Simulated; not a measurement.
**BH3 (singlet): trial inputs and their diagnosis at distance B1–H2 = 2.169 Å**

1 input is run for BH3 (singlet) as typed; the log has to tell whether the result can be used and what must change.

Program: an electronic-structure code, Gaussian basis. Level of theory: the settings change from run to run. These are calculated values, not measurements.

18 further runs of the same task are left out: 4 for a known fault of the program, 10 that didn't finish, 4 set aside as unsound or not needed.

## (1) The geometry

The geometry derives from a PBE0/def2-TZVP stationary point (not a proven minimum). One bond is set to the value named and the two fragments are kept rigid.

4 atoms, charge 0, spin multiplicity 1.

Atoms are counted from 1 here; the program's logs count them from 0.

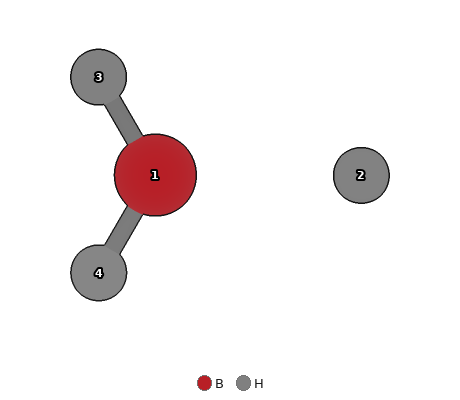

The geometry (boron red, hydrogen grey); atoms are numbered from 1 in the order of the file.

## (2) Attempt 1

in.yaml reads:

```yaml
crystal:
  periodic: [false, false, false]
  atoms:
    - {symbol: B, position_ang: [-0.071068, -0.000867, 0.000015]}
    - {symbol: H, position_ang: [2.097771, 0.025587, -0.000454]}
    - {symbol: H, position_ang: [-0.680362, 1.025346, -0.002822]}
    - {symbol: H, position_ang: [-0.655149, -1.041635, 0.003110]}
basis:
  gaussian: {orbitals: aug-cc-pVDZ}
correlation: {method: sc_nevpt2, electrons: outside_noble_gas, active_space: {window: {electrons: 2, orbitals: 2}, states: [{multiplicity: 1, irrep: 12, weights: [1]}]}}
```

Command:

```console
dft run in.yaml --threads 1 --pin off --events-out ev --progress --plain --max-ram 2393MiB
```

Standard output:

```text
Functional definition: HF
  name "HF"
  cite "Fock, Z. Phys. 61, 126 (1930) doi:10.1007/BF01340294"
  parent pbe
  exchange = exact_x
  correlation = 0
the irreps are read with x along [0.000, 0.003, 1.000], y along [-0.012, 1.000, -0.003] and z along [-1.000, -0.012, 0.000] of the geometry given
827 factors; integrals over basis functions are off by at most 2.0e-7 eV
mean field evaluation 1: about -714.0382 eV, gradient 9.9e0 eV
mean field evaluation 2: about -714.0366 eV, gradient 9.9e0 eV
mean field evaluation 4: about -714.6236 eV, gradient 6.5e-1 eV
mean field evaluation 8: about -714.6260 eV, gradient 8.6e-5 eV
mean field -714.62596802 eV, -26.2620199337 hartree, gradient 7.8e-7 eV, S^2 0.000000; 0 other end points of the search recorded, 0 dependent functions left out; unrestricted orbitals would lower it
reference -714.62596802 eV, -26.2620199337 hartree; 4, 4 occupied and 46, 46 virtual orbitals, 827 factors
Error: the irrep 12 is not accepted for these orbitals, which take A1, B1, B2, A2, or 1 to 4
```

It took 0.21 s on 1 thread of Intel Xeon 6975P-C, shared host.

What is wrong: The run stopped with an error. The symmetry label isn't in the molecule's group. Fix: name an irrep that the log lists.

## (3) How the runs ended

| attempt | level | ended | cause | time |
| --- | --- | --- | --- | --- |
| 1 | NEVPT2(2,2)/aug-cc-pVDZ | stopped by an error | the symmetry label isn't in the molecule's group | 0.21 s |

1 stopped by an error.
